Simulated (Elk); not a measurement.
**MnS (Rambergite): which magnetic order is lowest**

Does MnS (Rambergite) prefer parallel or opposed moments, or none?

Program: Elk 11.2.3 (patched build). Level of theory: PBE with U = 4.00 eV on Mn d; all-electron APW+lo, Dirac cores, scalar-relativistic bands. Results are calculated unless marked as measured.

The database entry behind the starting cell differs from later determinations by our own check (about 0.3 % short against later determinations), so it need not match the best structure at ambient conditions.

### Step 1. The starting structure

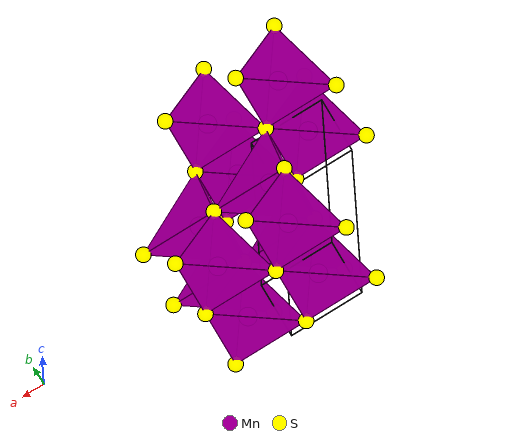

Start, viewed from a free direction; manganese purple, sulfur yellow. 2×2×1 cells are drawn. Some periodic images of atoms are drawn too.

Structure file:

```cif
data_structure
_symmetry_space_group_name_H-M 'P 1'
_symmetry_Int_Tables_number 1
_cell_length_a 3.9760
_cell_length_b 3.9760
_cell_length_c 6.4320
_cell_angle_alpha 90.000
_cell_angle_beta 90.000
_cell_angle_gamma 120.000
_cell_volume 88.06
loop_
_atom_site_label
_atom_site_type_symbol
_atom_site_fract_x
_atom_site_fract_y
_atom_site_fract_z
_atom_site_occupancy
Mn1 Mn 0.33333 0.66667 0.00000 1
Mn2 Mn 0.66667 0.33333 0.50000 1
S3 S 0.33333 0.66667 0.38500 1
S4 S 0.66667 0.33333 0.88500 1
```

### Step 2. Start 1: ferro ++

Parallel moments need no larger cell; this start tests for a ferromagnetic state only. A Hubbard U of customary size acts on the open shell; it was not fitted to this crystal.

The last three numbers of an atom's line are a seed field in its sphere. It points against the wanted moment and shrinks by the factor reducebf each loop.

Contents of elk.in:

```
tasks
  0

xctype
  20

rgkmax
  7.0

nempty
  12

swidth
  0.001837

reducebf
  0.6

epsengy
  1e-05

maxscl
  100

lmaxi
  3

lmaxo
  10

lmaxapw
  10

spinpol
  .true.

sppath
  './'

avec
  7.51355107151 0.00000000000 0.00000000000
  -3.75677553576 6.50692610047 0.00000000000
  0.00000000000 0.00000000000 12.15471843359

atoms
  2
  'Mn.in'
  2
  0.3333333333 0.6666666667 0.0000000000   0.000000 0.000000 -0.450000
  0.6666666667 0.3333333333 0.5000000000   0.000000 0.000000 -0.450000
  'S.in'
  2
  0.3333333333 0.6666666667 0.3850000000   0.000000 0.000000 0.000000
  0.6666666667 0.3333333333 0.8850000000   0.000000 0.000000 0.000000

ngridk
  8 8 4

dft+u
  1 1
  1 2 0.146997 0.000000
```

Command:

```bash
> OMP_NUM_THREADS=4 elk
```

Numbers of over 12 decimals in the logs are rounded to 6 here.

Log:

```text
┌─────────────────────────┐
│ Elk code version 11.2.3 │
└─────────────────────────┘

All units are atomic (Hartree, Bohr, etc.)

┌─────────────────────────────────────────────────┐
│ Ground-state run starting from atomic densities │
└─────────────────────────────────────────────────┘

Lattice vectors :
   7.513551072       0.000000000       0.000000000
  -3.756775536       6.506926100       0.000000000
   0.000000000       0.000000000       12.15471843

Reciprocal lattice vectors :
  0.8362471017      0.4828074893      -0.000000000
   0.000000000      0.9656149786       0.000000000
   0.000000000      -0.000000000      0.5169338427

Unit cell volume      :    594.2456619
Brillouin zone volume :   0.4174203185

Muffin-tin inner radius fraction :   0.1000000000E-01

Nuclei treated as point charges

Species : 1 (Mn)
 parameters loaded from : Mn.in
 name : manganese
 nuclear charge    :   -25.00000000
 electronic charge :    25.00000000
 atomic mass :    100145.9370
 muffin-tin radius :    2.351786898
 number of radial points in muffin-tin :    993
 inner part over the whole radius :   0.9857453869E-02
 number on inner part of muffin-tin    :    699
 approximate nuclear radius :   0.7074591925E-04
 number of mesh points to nuclear radius :    330
 atomic positions (lattice), magnetic fields (Cartesian) :
  1 :   0.00000000  0.00000000  0.00000000    0.00000000  0.00000000 -0.45000000
  2 :   0.33333333  0.66666667  0.50000000    0.00000000  0.00000000 -0.45000000

Species : 2 (S)
 parameters loaded from : S.in
 name : sulphur
 nuclear charge    :   -16.00000000
 electronic charge :    16.00000000
 atomic mass :    58450.91931
 muffin-tin radius :    2.155804656
 number of radial points in muffin-tin :    793
 inner part over the whole radius :   0.9951310601E-02
 number on inner part of muffin-tin    :    554
 approximate nuclear radius :   0.6195814986E-04
 number of mesh points to nuclear radius :    251
 atomic positions (lattice), magnetic fields (Cartesian) :
  1 :   0.00000000  0.00000000  0.38500000    0.00000000  0.00000000  0.00000000
  2 :   0.33333333  0.66666667  0.88500000    0.00000000  0.00000000  0.00000000

Total number of atoms per unit cell :    4
Total muffin-tin volume :    192.9071138
 ratio of muffin-tin to unit cell volume :   0.3246251948

Spin treatment :
 spin-polarised
 global magnetic field (Cartesian) :    0.000000000       0.000000000       0.000000000
 collinear magnetisation in z-direction

Number of Bravais lattice symmetries :   24
Number of crystal symmetries         :   12
Crystal has no inversion symmetry
Complex Hermitian eigensolver will be used

k-point grid :      8     8     4
k-point offset :    0.000000000       0.000000000       0.000000000
k-point set is reduced with full crystal symmetry group
Total number of k-points :       40

Muffin-tin radius times maximum |G+k| :    7.000000000
 using average radius
Maximum |G+k| for APW functions       :    3.105871469
Maximum (1/2)|G+k|²                   :    4.823218790
Maximum |G| for potential and density :    12.00000000
Constant for pseudocharge density :    7
 order of it for each species :   14  14
 order of it for pair densities of each species (exact exchange by exxq0 0: 18) :   11   8
Radial integration step length :    1

G-vector grid sizes :     30    30    48
Number of G-vectors :    17369

Maximum angular momentum used for
 APW functions            :   10
 outer part of muffin-tin :   10
 inner part of muffin-tin :    3

Total nuclear charge    :   -82.00000000
Total core charge       :    40.00000000
Total valence charge    :    42.00000000
Total excess charge     :    0.000000000
Total electronic charge :    82.00000000

Effective Wigner radius, rₛ :    1.200478868

Number of empty states         :     48
Total number of valence states :    140
Total number of core states    :     40

Third-order local-orbitals added for an l without core states : T
Total number of local-orbitals :     56

Exchange-correlation functional :     20     0     0
 Perdew-Burke-Ernzerhof, Phys. Rev. Lett. 77, 3865 (1996)
 gradient requirement :    1
 generalised gradient approximation (GGA)

DFT+U calculation
 fully localised limit (FLL)
 see Phys. Rev. B 52, R5467 (1995)
 species : 1 (Mn), l = 2, U =   0.14699700, J =   0.00000000

Smearing type :    3
 Fermi-Dirac
Smearing width :   0.1837000000E-02
Effective electronic temperature (K) :    580.0787206

Mixing type :    3
 Broyden mixing, J. Phys. A: Math. Gen. 17, L317 (1984)

Kohn-Sham potential initialised from atomic data

┌──────────────────────────────┐
│ Self-consistent loop started │
└──────────────────────────────┘

┌─────────────────┐
│ Loop number : 1 │
└─────────────────┘

Energies :
 Fermi                       :     0.39173516317262E-01
 sum of occupied eigenvalues :     -1811.2291666257
 electron kinetic            :      3149.7462493449
 core electron kinetic       :      2883.7334235509
 Coulomb                     :     -6110.0008368840
 Coulomb potential           :     -4746.1489318430
 nuclear-nuclear             :     -441.18693632753
 electron-nuclear            :     -6602.2254689488
 Hartree                     :      933.41156839241
 Madelung                    :     -3736.9263709625
 xc potential                :     -214.46837870262
 xc effective B-field        :    -0.523298
 external B-field            :      0.000000
 exchange                    :     -152.70247465236
 correlation                 :     -3.470337
 DFT+U                       :     0.571438
 electron entropic           :    -0.19489259746849E-02
 total energy                :     -3115.8579099475
 (external B-field energy excluded from total)

Density of states at Fermi energy :    173.9436373
 (states/Hartree/unit cell)

Estimated indirect band gap :   0.1250464998E-03
 from k-point 10 to k-point 32
Estimated direct band gap   :   0.3131345250E-02
 at k-point 2

Charges :
 core                        :    40.00000000
 valence                     :    42.00000000
 interstitial                :    5.900498209
 muffin-tins (core leakage)
  species : 1 (Mn)
   atom 1                    :    23.56788283     ( -0.2235078416E-06)
   atom 2                    :    23.56788283     ( -0.2235078416E-06)
  species : 2 (S)
   atom 1                    :    14.48186807     (  0.9360850382E-04)
   atom 2                    :    14.48186807     (  0.9360850382E-04)
 total in muffin-tins        :    76.09950179
 total calculated charge     :    81.99981604
 total charge                :    82.00000000
 error                       :   0.1839572954E-03

Moments :
 interstitial                :   0.6324213398
 muffin-tins
  species : 1 (Mn)
   atom 1                    :    3.710015966
   atom 2                    :    3.710015966
  species : 2 (S)
   atom 1                    :   0.1092451325
   atom 2                    :   0.1092451325
 total in muffin-tins        :    7.638522197
 total moment                :    8.270943537

┌─────────────────┐
│ Loop number : 2 │
└─────────────────┘

Energies :
 Fermi                       :     0.55557629496866E-01
 sum of occupied eigenvalues :     -1811.5724839230
 electron kinetic            :      3149.3141900511
 core electron kinetic       :      2881.8878487036
 Coulomb                     :     -6110.8164536281
 Coulomb potential           :     -4746.5915087874
 nuclear-nuclear             :     -441.18693632753
 electron-nuclear            :     -6603.3831208437
 Hartree                     :      933.75360354315
 Madelung                    :     -3737.5206992344
 xc potential                :     -213.60727902071
 xc effective B-field        :    -0.764997
 external B-field            :      0.000000
 exchange                    :     -152.92314252039
 correlation                 :     -3.453850
 DFT+U                       :     0.639401
 electron entropic           :    -0.62764804099184E-05
 total energy                :     -3117.2398618569
 (external B-field energy excluded from total)

Density of states at Fermi energy :   0.2739240083
 (states/Hartree/unit cell)

Estimated indirect band gap :   0.1703204325E-01
 from k-point 1 to k-point 4
Estimated direct band gap   :   0.4091794623E-01
 at k-point 2

Charges :
 core                        :    40.00000000
 valence                     :    42.00000000
 interstitial                :    5.806848764
 muffin-tins (core leakage)
  species : 1 (Mn)
   atom 1                    :    23.44813424     ( -0.2235076071E-06)
   atom 2                    :    23.44813424     ( -0.2235076071E-06)
  species : 2 (S)
   atom 1                    :    14.64844138     (  0.9362621918E-04)
   atom 2                    :    14.64844138     (  0.9362621918E-04)
 total in muffin-tins        :    76.19315124
 total calculated charge     :    81.99981711
 total charge                :    82.00000000
 error                       :   0.1828892343E-03

Moments :
 interstitial                :   0.7514791305
 muffin-tins
  species : 1 (Mn)
   atom 1                    :    4.458106670
   atom 2                    :    4.458106670
  species : 2 (S)
   atom 1                    :   0.1658998225
   atom 2                    :   0.1658998225
 total in muffin-tins        :    9.248012985
 total moment                :    9.999492116

RMS change in Kohn-Sham potential (target) :    3.670723504     (  0.1000000000E-05)
Absolute change in total energy (target)   :    1.381951909     (  0.1000000000E-04)

[... loops 3 to 20 left out ...]

┌──────────────────┐
│ Loop number : 21 │
└──────────────────┘

Energies :
 Fermi                       :     0.175885
 sum of occupied eigenvalues :     -1801.5580085753
 electron kinetic            :      3148.0409334778
 core electron kinetic       :      2883.3135662735
 Coulomb                     :     -6108.2241551427
 Coulomb potential           :     -4747.2412806715
 nuclear-nuclear             :     -441.18693632753
 electron-nuclear            :     -6597.4796448570
 Hartree                     :      930.44242604184
 Madelung                    :     -3734.6035148070
 xc potential                :     -201.56334773210
 xc effective B-field        :    -0.794313
 external B-field            :      0.000000
 exchange                    :     -152.68797173699
 correlation                 :     -3.452622
 DFT+U                       :     0.643505
 electron entropic           :    -0.41869772099961E-09
 total energy                :     -3115.6803108298
 (external B-field energy excluded from total)

Density of states at Fermi energy :   0.7479860259E-05
 (states/Hartree/unit cell)

Estimated indirect band gap :   0.5230575002E-01
 from k-point 1 to k-point 1
Estimated direct band gap   :   0.5230575002E-01
 at k-point 1

Charges :
 core                        :    40.00000000
 valence                     :    42.00000000
 interstitial                :    6.074166212
 muffin-tins (core leakage)
  species : 1 (Mn)
   atom 1                    :    23.45177892     ( -0.2235079943E-06)
   atom 2                    :    23.45177892     ( -0.2235079943E-06)
  species : 2 (S)
   atom 1                    :    14.51113798     (  0.9537454292E-04)
   atom 2                    :    14.51113798     (  0.9537454292E-04)
 total in muffin-tins        :    75.92583379
 total calculated charge     :    81.99981389
 total charge                :    82.00000000
 error                       :   0.1861079170E-03

Moments :
 interstitial                :   0.7578759724
 muffin-tins
  species : 1 (Mn)
   atom 1                    :    4.562076990
   atom 2                    :    4.562076990
  species : 2 (S)
   atom 1                    :   0.5898503558E-01
   atom 2                    :   0.5898503558E-01
 total in muffin-tins        :    9.242124052
 total moment                :    10.00000002

RMS change in Kohn-Sham potential (target) :   0.6283423871E-07 (  0.1000000000E-05)
Absolute change in total energy (target)   :   0.3634419045E-05 (  0.1000000000E-04)

Convergence targets achieved

┌──────────────────┐
│ Loop number : 22 │
└──────────────────┘

Energies :
 Fermi                       :     0.175885
 sum of occupied eigenvalues :     -1801.5580092854
 electron kinetic            :      3148.0409344903
 core electron kinetic       :      2883.3135658911
 Coulomb                     :     -6108.2241567405
 Coulomb potential           :     -4747.2412808179
 nuclear-nuclear             :     -441.18693632753
 electron-nuclear            :     -6597.4796479436
 Hartree                     :      930.44242753069
 Madelung                    :     -3734.6035163315
 xc potential                :     -201.56334990685
 xc effective B-field        :    -0.794313
 external B-field            :      0.000000
 exchange                    :     -152.68797184885
 correlation                 :     -3.452622
 DFT+U                       :     0.643505
 electron entropic           :    -0.41869921363169E-09
 total energy                :     -3115.6803115104
 (external B-field energy excluded from total)

Density of states at Fermi energy :   0.7479880532E-05
 (states/Hartree/unit cell)

Estimated indirect band gap :   0.5230579630E-01
 from k-point 1 to k-point 1
Estimated direct band gap   :   0.5230579630E-01
 at k-point 1

Charges :
 core                        :    40.00000000
 valence                     :    42.00000000
 interstitial                :    6.074166336
 muffin-tins (core leakage)
  species : 1 (Mn)
   atom 1                    :    23.45177891     ( -0.2235077723E-06)
   atom 2                    :    23.45177891     ( -0.2235077723E-06)
  species : 2 (S)
   atom 1                    :    14.51113792     (  0.9537454586E-04)
   atom 2                    :    14.51113792     (  0.9537454586E-04)
 total in muffin-tins        :    75.92583366
 total calculated charge     :    81.99981389
 total charge                :    82.00000000
 error                       :   0.1861079227E-03

Moments :
 interstitial                :   0.7578754506
 muffin-tins
  species : 1 (Mn)
   atom 1                    :    4.562077182
   atom 2                    :    4.562077182
  species : 2 (S)
   atom 1                    :   0.5898510523E-01
   atom 2                    :   0.5898510523E-01
 total in muffin-tins        :    9.242124574
 total moment                :    10.00000002

┌──────────────────────────────┐
│ Self-consistent loop stopped │
└──────────────────────────────┘

Wrote STATE.OUT
```

Elapsed: 9.1 min, on 4 threads of Intel Xeon Platinum 8488C (Sapphire Rapids), shared host; peak memory 0.6 GiB; 34 min of CPU time.

Spin moment in the muffin-tin sphere by atom:

```csv
atom,spin moment in the muffin-tin sphere (μB)
Mn1,4.56
Mn2,4.56
S3,0.06
S4,0.06
```

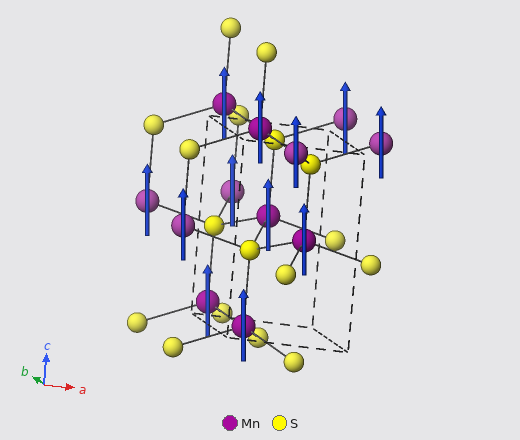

Spin moment in the muffin-tin sphere as arrows, the longest 4.56 μB. Up and down stand for the sign. Arrows give size and sign along the axis of quantisation, drawn up and down the page. 1×2×1 cells are drawn. Some periodic images of atoms are drawn too.

Read from the output:

```yaml
density_of_states_at_the_fermi_level: 2.75e-7 states/eV/cell
moment_between_the_spheres: 0.7579 μB
magnetization: 10 μB
final_state: ferromagnetic
```

After 22 cycles the largest moment stands at 4.56 μB.

(Part 1 of 2 ends here.)

[Logs and program files are shortened in this print: banners, set-up blocks, solver, clock and traceback lines can be left out without a mark of their own.]

[Logs are printed without paths, hosts, clocks, repeated set-up lines and the standing remarks that a program may print on its own settings, such as how far it seeks lower states.]

[Hosts, paths, dates, database ids (printed as entryN), source tags and the programs' standing remarks are cut or masked in the printed files.]

[Where a cell is said to come from a database of computed structures, the database is the Materials Project.]
